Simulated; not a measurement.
## Run report: HCl, geometry relaxation

System: HCl.
Method: RKS PBE0-D4/def2-TZVP.

Figures and captions count atoms from 1; the log counts them from 0 in places.

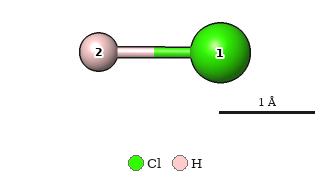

Figure 1. The starting structure (ball-and-stick view, seen on its broad side; atoms are numbered from 1 in the order of the input). Bond lengths as drawn: Cl–H 1.28 Å.

## The input
```yaml
crystal:
  periodic: [false, false, false]
  atoms:
    - {symbol: Cl, position_ang: [-2.505846, 1.256952, -0.887966]}
    - {symbol: H, position_ang: [-2.489480, 0.649030, 0.240886]}
basis:
  gaussian: {orbitals: def2-TZVP}
hamiltonian: {xc: pbe0, dispersion: d4}
relax: {f_tol: 0.005, max_steps: 200}
```

Machine: 4 threads of Arm Neoverse V1, 23 GiB of memory available, shared host.

Command:
```bash
dft run in.yaml --threads 4 --pin off --events-out ev --progress --plain --max-ram 9574MiB
```

## Log
```
Functional definition: PBE0
  name "PBE0"
  cite "Adamo & Barone, J. Chem. Phys. 110, 6158 (1999) doi:10.1063/1.478522"
  cite "Perdew, Burke & Ernzerhof, Phys. Rev. Lett. 77, 3865 (1996) doi:10.1103/PhysRevLett.77.3865"
  parent pbe
  parameter a = 0.25
  parameter kappa = 0.804
  parameter beta = 0.06672455060314922
  exchange = (1 - a)*pbe_x(kappa = kappa, mu = beta*pi^2/3) + a*exact_x
  correlation = pbe_c(beta = beta)
312 factors; their error is unknown
mean field evaluation 1: about -12535.0597 eV, gradient 9.4e0 eV
mean field evaluation 2: about -12535.1411 eV, gradient 8.7e0 eV
mean field evaluation 4: about -12535.2777 eV, gradient 2.2e-1 eV
mean field evaluation 8: about -12535.3163 eV, gradient 5.6e-4 eV
mean field -12535.31627276 eV, -460.6643762815 hartree, gradient 4.2e-5 eV, S^2 0.000000; 0 other end points of the search recorded, 0 dependent functions left out
the calculation of the forces begins
reference -12535.31628813 eV, -460.6643768461 hartree; 9, 9 occupied and 34, 34 virtual orbitals, 312 factors
relax step   1: F+E_penalty+E_count = -12535.32085334 eV  Δ(F+E_penalty+E_count) = +0.000e0 eV  max|allowed force component| = 9.524e-2 eV/Å  Δτ_max = 0.0000 Å  (20 SCF iters, accepted)
these checks for a lower state are left out or cut short: starts, cluster_reference, orbital_swaps, neighbouring_geometries, increment
312 factors; their error is unknown
mean field evaluation 16: about -12535.3164 eV, gradient 1.2e-4 eV
mean field -12535.31642715 eV, -460.6643819551 hartree, gradient 6.6e-6 eV, S^2 0.000000; 0 other end points of the search recorded, 0 dependent functions left out
the calculation of the forces begins
reference -12535.31644250 eV, -460.6643825193 hartree; 9, 9 occupied and 34, 34 virtual orbitals, 312 factors
relax step   2: F+E_penalty+E_count = -12535.32100614 eV  Δ(F+E_penalty+E_count) = -1.528e-4 eV  max|allowed force component| = 3.881e-2 eV/Å  Δτ_max = 0.0010 Å  (19 SCF iters, accepted)
these checks for a lower state are left out or cut short: starts, cluster_reference, orbital_swaps, neighbouring_geometries, increment
312 factors; their error is unknown
mean field -12535.31645841 eV, -460.6643831039 hartree, gradient 8.6e-5 eV, S^2 0.000000; 0 other end points of the search recorded, 0 dependent functions left out
the calculation of the forces begins
reference -12535.31647376 eV, -460.6643836679 hartree; 9, 9 occupied and 34, 34 virtual orbitals, 312 factors
relax step   3: F+E_penalty+E_count = -12535.32103631 eV  Δ(F+E_penalty+E_count) = -3.017e-5 eV  max|allowed force component| = 2.107e-4 eV/Å  Δτ_max = 0.0007 Å  (17 SCF iters, accepted)
312 factors; their error is unknown
mean field evaluation 32: about -12535.3165 eV, gradient 8.5e-2 eV
```

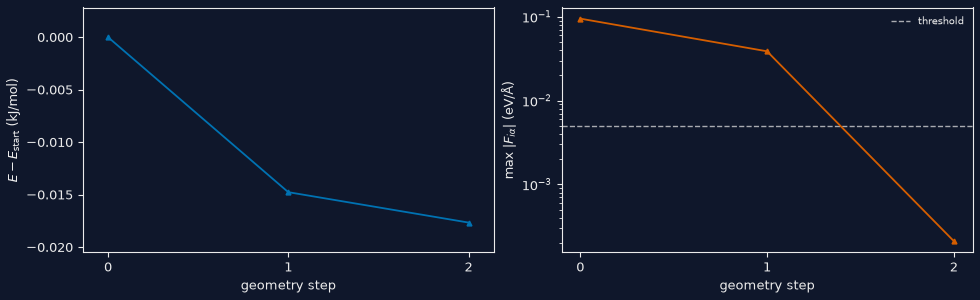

Figure 2. Progress of the relaxation, step by step (the first geometry is step 0 here and step 1 in the log). Over 2 geometry steps the energy falls by 0.02 kJ/mol. Largest force component: 0.095 eV/Å at the start, 0.00021 eV/Å at the end. No atom moves by more than 0.005 Å after the best rigid fit.

```
mean field -12535.31645841 eV, -460.6643831039 hartree, gradient 8.6e-5 eV, S^2 0.000000; 1 other end points of the search recorded, 0 dependent functions left out
the calculation of the forces begins
reference -12535.31647376 eV, -460.6643836679 hartree; 9, 9 occupied and 34, 34 virtual orbitals, 312 factors
Total energy: -12535.32105166 eV, -460.6645519027 hartree
Atom 0 at    -2.505824     1.256151    -0.886478 Å, force    -0.000003     0.000113    -0.000211 eV/Å
Atom 1 at    -2.489502     0.649831     0.239398 Å, force     0.000003    -0.000113     0.000211 eV/Å
Dipole moment:     0.003352    -0.124507     0.231198 e Å
```

## Trajectory as extended XYZ (Å, eV, eV/Å), 3 frames, from step=1 to step=3
```
2
Properties=species:S:1:pos:R:3:forces:R:3 step=1 energy=-12535.32085
Cl   -2.5058    1.2570   -0.8880    0.0014  -0.0513   0.0952
H    -2.4895    0.6490    0.2409   -0.0014   0.0513  -0.0952
2
Properties=species:S:1:pos:R:3:forces:R:3 step=2 energy=-12535.32101
Cl   -2.5058    1.2565   -0.8871    0.0006  -0.0209   0.0388
H    -2.4895    0.6495    0.2400   -0.0006   0.0209  -0.0388
2
Properties=species:S:1:pos:R:3:forces:R:3 step=3 energy=-12535.32104
Cl   -2.5058    1.2562   -0.8865    0.0000   0.0001  -0.0002
H    -2.4895    0.6498    0.2394    0.0000  -0.0001   0.0002
```

## Key numbers

- outcome: converged
- total energy: −12535.3211 eV
- mean-field energy: −12535.3165 eV
- dispersion energy: −0.0046 eV
- SCF solution under orbital rotations: stable
- largest force (length of the vector) at the end: under 0.001 eV/Å
- dipole moment: 1.26 D
- peak memory: 0.54 GiB

The PBE0-D4/def2-TZVP relaxation behind this (2 atoms in its input) took 0.5 s of wall time on 4 threads of Arm Neoverse V1. The machine was shared, so the time is rough. The program was a development build.
